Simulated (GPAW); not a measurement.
# P K edge of NbPS (Immm): cell size and cost

How large a supercell does the P K edge of NbPS (Immm) need, and what does it cost? The absorber has 1 P at 2.22 Å, 1 P at 2.50 Å and 4 Nb at 2.58 Å (6-fold, site symmetry m2m).

The runs were made apart and are set side by side; the one with the holes farthest apart serves as the reference. All curves get a further Gaussian of 1.5 eV full width, so that line shapes and meshes matter less.

## (1) Cost and result by level

| run | hole distance (Å) | k mesh | core time | raw zero (eV) | zero less the added terms (eV) | r.m.s. from the reference after the best shift (%) |
| --- | --- | --- | --- | --- | --- | --- |
| GPAW LDA, 12 atoms | 5.8 | 4×4×4 | 7.5 min | 2147.2 | 2131.3 | 3 |
| GPAW LDA, 24 atoms | 6.6 | 4×3×3 | 54 min | 2147.2 | 2131.4 | - |

Times are from shared hosts. The zero: total-energy differences, less 15.8 eV, the free-atom term for the hole's spin; LDA puts this hole about 8 eV below PBE, itself good to a few eV.

```csv
E (eV),"GPAW LDA, 12 atoms","GPAW LDA, 24 atoms"
-2.0,0.00,0.00
-0.5,0.23,0.28
1.0,1.11,1.12
2.5,1.81,1.81
4.0,1.64,1.62
5.5,0.84,0.88
7.0,0.99,0.94
8.5,0.90,0.92
10.0,0.95,0.96
11.5,0.86,0.86
13.0,0.76,0.74
14.5,0.72,0.72
16.0,0.74,0.76
17.5,0.82,0.82
19.0,0.88,0.88
20.5,0.83,0.83
22.0,0.77,0.77
23.5,0.74,0.74
25.0,0.75,0.74
26.5,0.77,0.77
28.0,0.80,0.81
29.5,0.79,0.79
31.0,0.73,0.73
```

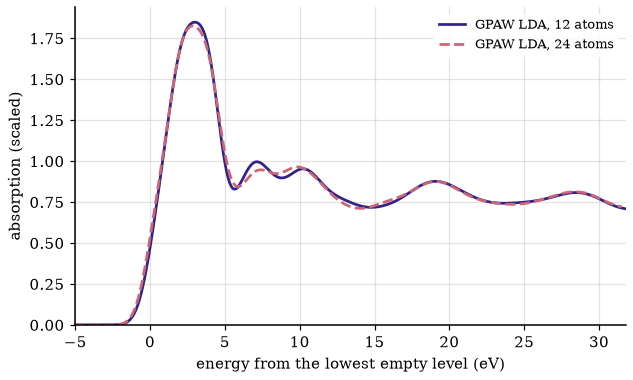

The spectra after the common broadening.

## (2) Reading

The smallest cell differs from the reference by 3 % r.m.s. after a shift of 0.0 eV at 0.14 of its cost, so it already gives the shape. Its highest intensity below 16 eV lies at 3.0 eV against 2.9 eV. Whether the reference itself is converged wasn't tested.

 Lifetime broadening is put in by hand, and intensities beyond about 20 eV depend on it. Meshes are coarse enough for small ripples in NbPS (Immm) and NbPS (Immm). Some cells keep the holes under 6.5 Å apart, so shapes are probably not fully converged. The structures are entries of the Crystallography Open Database, used as given.

Wall times in the study that this comes from, which may hold more runs than are used here (GPAW, LDA, NbPS, cutoff 430 eV), on shared hosts:

| run | atoms | k-mesh | spectrum's k-mesh | empty bands | core hole | hardware | wall time |
| --- | --- | --- | --- | --- | --- | --- | --- |
| SCF | 6 | 9×9×9 | – | – | – | 4 MPI ranks of Arm Neoverse V2 | 63 s |
| SCF | 24 | 3×3×2 | – | – | – | 4 MPI ranks of Arm Neoverse V2 | 1.8 min |
| core-level spectrum | 24 | 3×3×2 | 4×3×3 | 272 | XCH | 4 MPI ranks of Arm Neoverse V2 | 14 min |
| SCF | 6 | 7×7×7 | – | – | – | 2 MPI ranks of Arm Neoverse V2 | 50 s |
| SCF | 12 | 3×3×3 | – | – | – | 2 MPI ranks of Arm Neoverse V2 | 27 s |
| core-level spectrum | 12 | 3×3×3 | 4×4×4 | 138 | XCH | 2 MPI ranks of Arm Neoverse V2 | 3.7 min |

[Logs are printed without paths, hosts, clocks, repeated set-up lines and the standing remarks that a program may print on its own settings, such as how far it seeks lower states.]

[Hosts, paths, dates, database ids (printed as entryN), source tags and the programs' standing remarks are cut or masked in the printed files.]
